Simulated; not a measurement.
# Ni_Si (0) in a 54-atom cell of SiC (F-43m), part 2 of 2

Wanted: the geometry of Ni_Si at charge 0 in SiC (F-43m), and the states that it brings. We take a cell of 54 host atoms with 1 Si taken out and 1 Ni put in.

Plane-wave PAW DFT, r2SCAN; relaxation and single points of a defect supercell.

So far: Starting point; Geometry, r2SCAN.

### 3. Single point

Level of this step: plane-wave PAW DFT, r2SCAN; single point of a neutral defect supercell on the structure relaxed with r2SCAN; PAW set soft_1.

This run also reports how far each state near the gap is spread.

File q0.point/input.yaml:

```yaml
crystal:
  checkpoint: "../q0.relax.run"
  host: checkpoint
basis:
  ecutwfc: 500
  xc_grid: 2
hamiltonian:
  xc: r2scan
  pseudopotentials: { kind: paw, paw: { folder: soft_1 } }
kpoints:
  mp_grid: { grid: [2, 2, 2], shift: [0.5, 0.5, 0.5] }
scf:
  occupations: { method: fixed }
  max_iter: 60
output:
  forces: true
  eigenvalues: true
  charged_corrections:
    epsilon: 7.06
    static_epsilon: 10.43
    defect_position: [0.333333, 0.666667, 0.666667]
  eigenstates: { localisation: true }
  populations: true
  band_densities: [{ bands: [v1, v1] }, { bands: [c1, c1] }]
  write_density: true
  write_potential: true
  volumetric_format: npy
checkpoint:
  read: "../q0.relax.run"
  write: "../q0.point.run"
  compress: false
  write_wavefunctions: false
  write_every: 100000
```

The run is started by

```console
dft run input.yaml --threads 4 --pin off --max-ram 7536MiB --backend cpu --events-out ev --progress --plain --runs-dir out
```

Numbers of over 12 decimals in the logs are rounded to 6 here.

Output:

```text
[...]
crystal.checkpoint: the structure is that of <dir>, a `relax` run, at its step 6: its result, under r2scan at a charge of 0 e; 54 atoms read, 0 with a starting moment; crystal.structure_sha256 for this input is
[...]
Crystal: 54 atoms, lattice volume = 558.142 Å³
Basis set: ecut = 500 eV, 14163 PW (Γ), exchange–correlation on 144×144×144 points (8 copies of the dense FFT grid, shifted against one another)
Bands: 169, of which v1, the nominal top of the filled ones, is band 115 counted from 1 (114 counted from 0)
Symmetry: 1 space group operations
[...]
k-points: 4 of 8 (time reversal used)
[...]
SCF iter   1: F=—  HF=-29267.754086 eV  |F-HF|=—  |Δ(HF+E_count)|=         —  Δρ=4.46e-6  dr2=8.46e-8  dr2_τ=5.72e-10  ethr=1.16e-10  ⟨swp⟩=3.0  Hψ=1597  notcnv=0
[...]
SCF iter   3: F=-29267.754086 eV  HF=-29267.754086 eV  |F-HF|=1.54e-9  |Δ(HF+E_count)|=   5.10e-8  Δρ=9.50e-7  dr2=3.07e-9  dr2_τ=9.54e-11  ethr=3.68e-11  ⟨swp⟩=7.0  Hψ=3854  notcnv=0
SCF 1 converged in 3 iterations: F = -29267.754086 eV  dr2 = 3.07e-9
[...]
SCF converged after 3 iterations
Free energy (F): -29267.754086 eV
[...]
Internal energy: -29267.754086 eV  (E = F + TS)
E sigma→0 (E₀):  -29267.754086 eV
Fermi energy:    10.450528 eV
[...]
--- Forces (eV/Å), atoms counted from 1 ---
  atom   1  Si     0.00929679    -0.00018489     0.00153576
  atom   2  C      0.00156528     0.00158752    -0.00186930
  [... 2 atoms left out ...]
  atom   5  Si    -0.00413298     0.00142639     0.00398181
  [... 12 atoms left out ...]
  atom  18  C      0.00479708     0.00034640    -0.00171731
  [... 2 atoms left out ...]
  atom  21  Si     0.00181200     0.00042526    -0.00302648
  [... 1 atom left out ...]
  atom  23  Si    -0.00278352    -0.00231212    -0.00351700
  [... 6 atoms left out ...]
  atom  30  C     -0.00142630    -0.00339543     0.00495264
  [... 3 atoms left out ...]
  atom  34  C     -0.01294578    -0.00512096    -0.00048396
  atom  35  Ni    -0.00480580    -0.01588288    -0.00155338
  atom  36  C      0.01479327     0.01563870     0.00480721
  [... 14 atoms left out ...]
  atom  51  Si     0.00369731    -0.00253581    -0.00379915
  [... 1 atom left out ...]
  atom  53  Si    -0.00073283    -0.00341723    -0.00124429
  [... 1 atom left out ...]
  max |Σ_I F_I| component: 4.04e-3 eV/Å
--- Band table (eV) ---
[...]
[... further k-points left out ...]
--- Löwdin populations: 54 sites ---
  site symbol       q [e]
     0     Si      2.9444
     1      C      4.9696
  [... 2 atoms left out ...]
     4     Si      2.9653
  [... 12 atoms left out ...]
    17      C      4.9018
  [... 2 atoms left out ...]
    20     Si      2.9653
  [... 1 atom left out ...]
    22     Si      2.9600
  [... 6 atoms left out ...]
    29      C      4.9023
  [... 3 atoms left out ...]
    33      C      4.9011
    34     Ni     17.1073
    35      C      4.8867
  [... 14 atoms left out ...]
    50     Si      2.9655
  [... 1 atom left out ...]
    52     Si      2.9601
  [... 1 atom left out ...]
  spilling = 0.009815 (of n_electrons = 230.000000)
--- Band densities, each state counted as filled ---
  window                                       electrons  max residual (eV)  cut levels
  bands: [v1, v1]                               2.000000             1.4e-9           0
  bands: [c1, c1]                               2.000000             4.6e-5           0
```

The job ended after 36 s (4 threads of Arm Neoverse V1, shared host; peak memory 2.5 GiB).

The column dr2 measures how far the density is from self-consistency, as an energy; F and HF (Harris–Foulkes) agree once it is small.

States next to the filling edge at the first k-point, on the run's own zero (eigenstates.tsv). The participation number counts the atoms that a state is spread over, of 54; bands count from 0.

```csv
spin,band,energy (eV),occupation,participation,largest share on,share
both,109,8.628,2.00,31.4,Ni35,0.10
both,110,8.898,2.00,11.3,Ni35,0.26
both,111,8.898,2.00,11.3,Ni35,0.26
both,112,9.177,2.00,34.2,C38,0.05
both,113,9.177,2.00,34.2,C38,0.05
both,114,10.450,2.00,5.1,Ni35,0.37
both,115,10.806,0.00,5.9,Ni35,0.33
both,116,10.807,0.00,5.9,Ni35,0.33
both,117,12.426,0.00,48.6,Si9,0.03
both,118,12.444,0.00,48.4,Si9,0.03
both,119,12.444,0.00,48.4,Si9,0.03
```

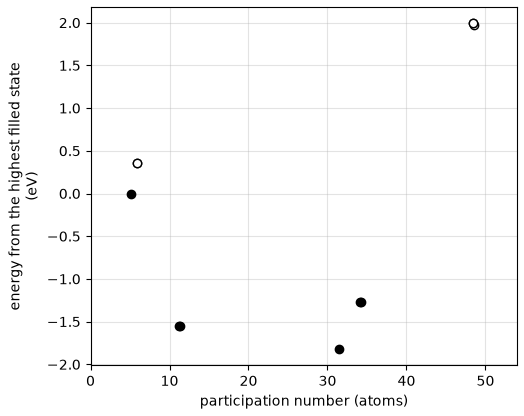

States next to the filling edge at the first k-point: energy against spread. Filled marks are occupied, open marks empty.

Under r2SCAN at the first k-point of a 2×2×2 shifted mesh, the highest filled state is spread over 5 of 54 atoms, and the lowest empty one, 0.36 eV above it, is spread over 6 of 54 atoms.

Valence electrons by atom (Löwdin), nearest atoms first, with the excess over far atoms of the same element, which can also hold differences between inequivalent host sites (the log counts sites from 0):

| atom | distance from the centre (Å) | electrons | excess |
| --- | --- | --- | --- |
| Ni35 | 0.02 | 17.107 | - |
| C36 | 1.94 | 4.887 | -0.076 |
| C34 | 1.95 | 4.901 | -0.061 |
| C18 | 1.95 | 4.902 | -0.061 |
| C30 | 1.96 | 4.902 | -0.060 |
| Si23 | 3.07 | 2.960 | 0.014 |
| Si21 | 3.07 | 2.965 | 0.019 |
| Si53 | 3.07 | 2.960 | 0.014 |

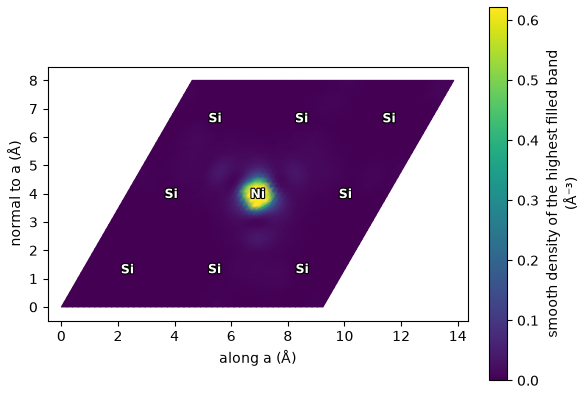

Smooth density of the highest filled band in the ac plane at fractional y = 0.667, through the centre, with atoms of Si and Ni within 0.45 Å of it.

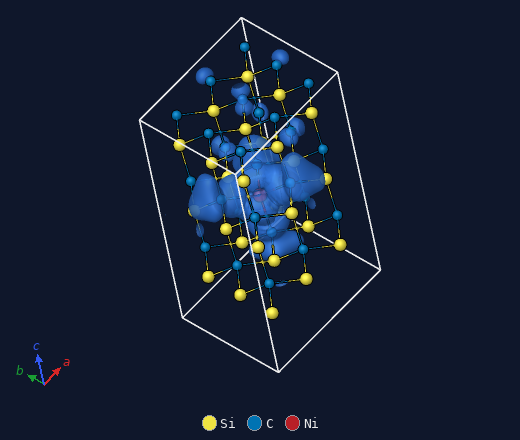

Surface of smooth density of the highest filled band = 0.011 Å⁻³, which holds about 70 % of the integral of its size.

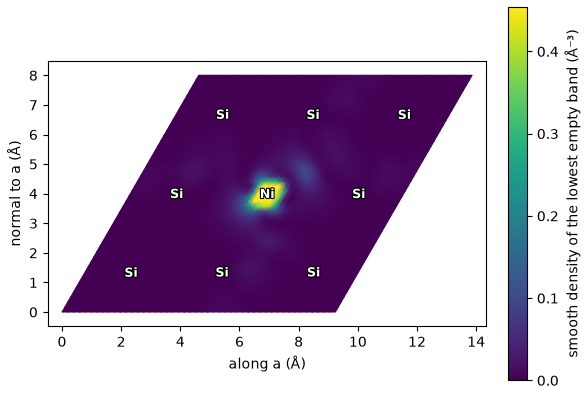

Smooth density of the lowest empty band in the ac plane at fractional y = 0.667, through the centre, with atoms of Si and Ni within 0.45 Å of it.

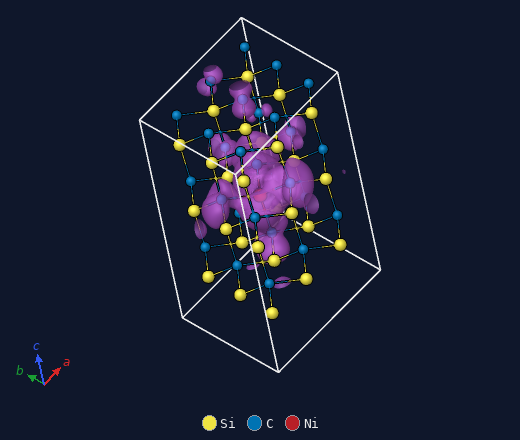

Surface of smooth density of the lowest empty band = 0.012 Å⁻³, which holds about 70 % of the integral of its size.

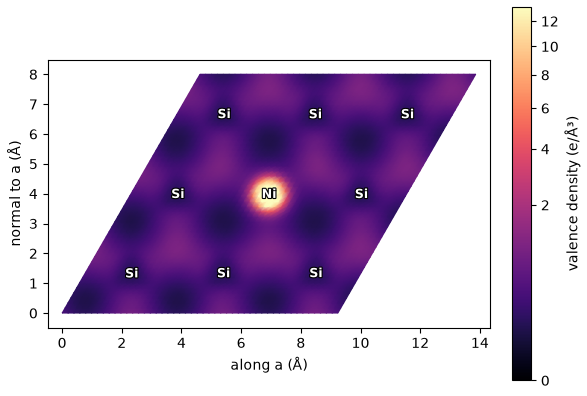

Valence density in the ac plane at fractional y = 0.667, through the centre, with atoms of Si and Ni within 0.45 Å of it. It is the smooth field of the valence electrons, not physical close to the nuclei. The colour scale is stretched toward low values.

From the caveats of place-levels on the r2SCAN run of this state at a 2×2×2 shifted mesh, each cut to its opening words:

- charge 0: its alignment with the host at atomic sites is doubtful: the mean over the far sites moves by -0.0746 eV from their farther parts to their nearer, more than [...]

### 4. What came out

| Item | Value |
| --- | --- |
| charge | 0 |
| total moment | none, the run has no spin polarisation |
| energy over the lowest state of this charge, uncorrected | 0.11 eV |
| energy gained in the first finished relaxation of this state as set up | 1.93 eV, from the randomly displaced start |
| largest displacement from the ideal sites | 0.07 Å |
| neighbours of Ni35 | C 1.95, C 1.95, C 1.95, C 1.96, Si 3.06, Si 3.06, Si 3.06, Si 3.08, Si 3.08, Si 3.08, Si 3.08, Si 3.08, Si 3.08, Si 3.09 Å |
| move of Ni35 off its site | 0.02 Å |
| highest filled state at the first k-point | spread over 5 of 54 atoms |
| lowest empty state at the first k-point | 0.36 eV above it, spread over 6 of 54 atoms |

In words: At charge 0 the cell relaxes by 1.93 eV from its start (a figure that depends in part on that start) in its first finished relaxation; after the last one (r2SCAN) atoms stand up to 0.07 Å from the ideal sites; at the first k-point the highest filled state is spread over 5 of 54 atoms and the lowest empty one lies 0.36 eV above it. place-levels (r2SCAN) holds charge 0 at 2 μB (lowest) and 0 μB (0.11 eV over the lowest), and puts (+1/0) at 0.48 eV and (0/−1) at 1.29 eV above the valence top, with a gap of 1.71 eV. Another run of this charge, with another spin or start, lies 0.11 eV lower under r2SCAN at a 2×2×2 shifted mesh, a margin that sampling or further relaxation can turn. The energy fell by 1.932 eV from the randomly displaced start; against the sites as typed, C30 ends farthest off, by 0.07 Å, once the mean shift is taken out. Keep in mind: r2SCAN makes the gap too small and tends to spread out bound carriers.

[Logs are printed without paths, hosts, clocks, repeated set-up lines and the standing remarks that a program may print on its own settings, such as how far it seeks lower states.]

[Hosts, paths, dates, database ids (printed as entryN), source tags and the programs' standing remarks are cut or masked in the printed files.]

[A defect's name tells the site on which it was built; relaxed atoms can leave that site.]

[For some hosts the program warned that the k-mesh of the response run may be too coarse for force constants and the static dielectric constant; such warnings are not shown here.]
